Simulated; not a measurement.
**Al2Ga2HCN4: single-point calculation (part 1 of 3)**

- system: Al2Ga2HCN4 (slab, 10 atoms in the cell)
- method: DFT, r2SCAN, plane waves, PAW, spin-polarised

The structure derives from a Materials Project entry.

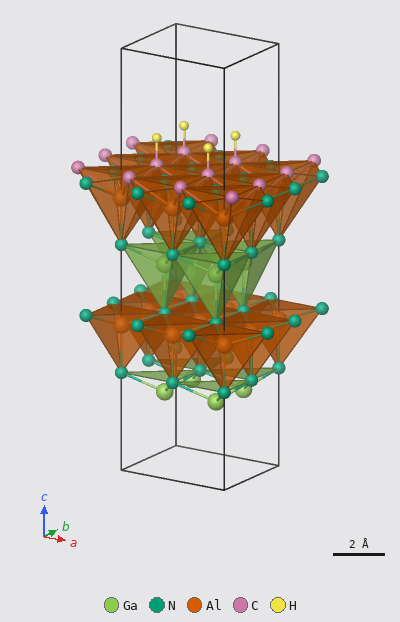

Fig. 1: The input geometry (polyhedral view of the 2 × 2 repeat of the cell, with the vacuum cut short, seen slightly off an axis; polyhedra are completed across the faces of the cell). An atom can appear more than once, as a periodic image.

### Input
```yaml
crystal:
  lattice:
    - [3.1433640905, 0.0, 0.0]
    - [-1.5716820452, 2.7222331557, 0.0]
    - [0.0, 0.0, 28.324781363]
  atoms:
    - { symbol: Ga, position: [0.6666666667, 0.3333333333, 0.3000905776] }
    - { symbol: "N", position: [0.0, 0.0, 0.3235162614] }
    - { symbol: Al, position: [0.0, 0.0, 0.3903567276] }
    - { symbol: "N", position: [0.6666666667, 0.3333333333, 0.4106556412] }
    - { symbol: Ga, position: [0.6666666667, 0.3333333333, 0.4794296989] }
    - { symbol: "N", position: [0.0, 0.0, 0.5036499702] }
    - { symbol: Al, position: [0.0, 0.0, 0.5693533191] }
    - { symbol: "N", position: [0.6666666667, 0.3333333333, 0.5966036403] }
    - { symbol: C, position: [0.3333333333, 0.6666666667, 0.6083801863], spin: 1.0 }
    - { symbol: H, position: [0.3333333333, 0.6666666667, 0.6467652806] }
basis:
  ecutwfc: 500
kpoints:
  mp_grid: { grid: [9, 9, 1], shift: [0.5, 0.5, 0.0] }
hamiltonian:
  xc: r2scan
scf:
  occupations: { method: gaussian, width: 0.05 }
output:
  forces: true
  eigenvalues: true
magnetization:
  spin_polarized: true
efield:
  axis: 3
  dipole_correction: true
  ramp_width: 0.04
```

Hardware: 2 threads of AMD EPYC (Zen 3), 189 GiB of memory available, shared host.

Run as:
```bash
dft run input.yaml --threads 2 --pin off --max-ram 5120MiB --backend cpu --events-out ev --progress --plain --runs-dir out
```

### Log
```
Warning: crystal.symmetry: narrowed to the stabiliser of the k-point mesh — unitary ops 6 → 2; excluded 4 operations that carry a point of the 9×9×1 mesh (shift [0.5, 0.5, 0]) off the mesh (the run samples exactly the mesh kpoints.mp_grid names, as under crystal.symmetry.detect: false, and its converged state has the mesh's symmetry, not the crystal's; ε∞, the Born charges and the force constants of a linear response (`dielectric:` by the response, `phonons.method: dfpt`) are averaged over those of the crystal's operations that the state keeps within a tolerance, where `mesh_tensors`, `unaveraged_element` or `gamma_mean_max_change_ev_ang2` stands beside them; a row that `dielectric.field_direction` solves alone is averaged likewise, with nothing beside; a Γ-centred mesh of equal divisions is mapped onto itself by every operation and keeps the whole group, as does a half-shifted one under kpoints.further_shifts: images)
Engine: dft, x86_64-unknown-linux-gnu
Pseudopotentials: kind: paw
Pseudopotential: Ga, paw, valence charge 13, recommended cutoff 500 eV (meta_gga), Ga.paw
Pseudopotential: N, paw, valence charge 5, recommended cutoff 500 eV (meta_gga), N.paw
Pseudopotential: Al, paw, valence charge 3, recommended cutoff 500 eV (meta_gga), Al.paw
Pseudopotential: C, paw, valence charge 4, recommended cutoff 500 eV (meta_gga), C.paw
Pseudopotential: H, paw, valence charge 1, recommended cutoff 500 eV (meta_gga), H.paw
Functional definition: r2SCAN
  parameter k0 = 0.174
  parameter k1 = 0.065
  parameter a1 = 4.9479
  exchange = r2scan_x(k0 = k0, k1 = k1, a1 = a1)
  correlation = r2scan_c
Crystal: 10 atoms, lattice volume = 242.374 Å³
Basis set: ecut = 500 eV, 6115 PW (Γ), exchange–correlation on 96×96×864 points (64 copies of the dense FFT grid, shifted against one another)
Bands: 39, of which v1, the nominal top of the filled ones, is band 29 counted from 1 (28 counted from 0)
Symmetry: 2 space group operations
k-points: 25 of 81 (time reversal used)
Non-local potential: Ga, projectors of the file, l = 0: 2, l = 1: 2, l = 2: 3, l = 3: 1
Non-local potential: N, projectors of the file, l = 0: 2, l = 1: 2, l = 2: 1
Non-local potential: Al, projectors of the file, l = 0: 2, l = 1: 2, l = 2: 1
Non-local potential: C, projectors of the file, l = 0: 2, l = 1: 2, l = 2: 1
Non-local potential: H, projectors of the file, l = 0: 2, l = 1: 1
PAW form: soft (Blöchl's): semilocal exchange-correlation on the pseudo side does not see the compensation charge
PAW frozen core: Ga, regenerated for the run's functional (the file was generated under x = pbe(κ = 0.804, μ = 0.2195149727645171), c = pbe(β = 0.06672455060314922))
PAW frozen core: N, regenerated for the run's functional (the file was generated under x = pbe(κ = 0.804, μ = 0.2195149727645171), c = pbe(β = 0.06672455060314922))
PAW frozen core: Al, regenerated for the run's functional (the file was generated under x = pbe(κ = 0.804, μ = 0.2195149727645171), c = pbe(β = 0.06672455060314922))
PAW frozen core: C, regenerated for the run's functional (the file was generated under x = pbe(κ = 0.804, μ = 0.2195149727645171), c = pbe(β = 0.06672455060314922))
PAW one-centre angular grid: Ga, 590 points (default); XC on 160 Gauss nodes
PAW one-centre angular grid: N, 302 points (default); XC on 160 Gauss nodes
PAW one-centre angular grid: Al, 302 points (default); XC on 160 Gauss nodes
PAW one-centre angular grid: C, 302 points (default); XC on 239 of its mesh's 2573 points in the sphere
PAW one-centre angular grid: H, 302 points (default); XC on 160 Gauss nodes
Initial density: superposition of atomic densities (neutral atoms: chi_scale 0, normalization atom)
Starting moments: Σ|m| = 1 μB on 1 of 10 sites
Initial wavefunctions: pseudopotential atomic-orbital guess
Functional: x = r2scan, c = r2scan; τ floored in thin density (d = 2e-4 eV/Å³)
```

The run behind this (10 atoms in its input) took 6.6 min of wall time on 2 threads of AMD EPYC (Zen 3). The machine was shared with other jobs. The program was a development build.
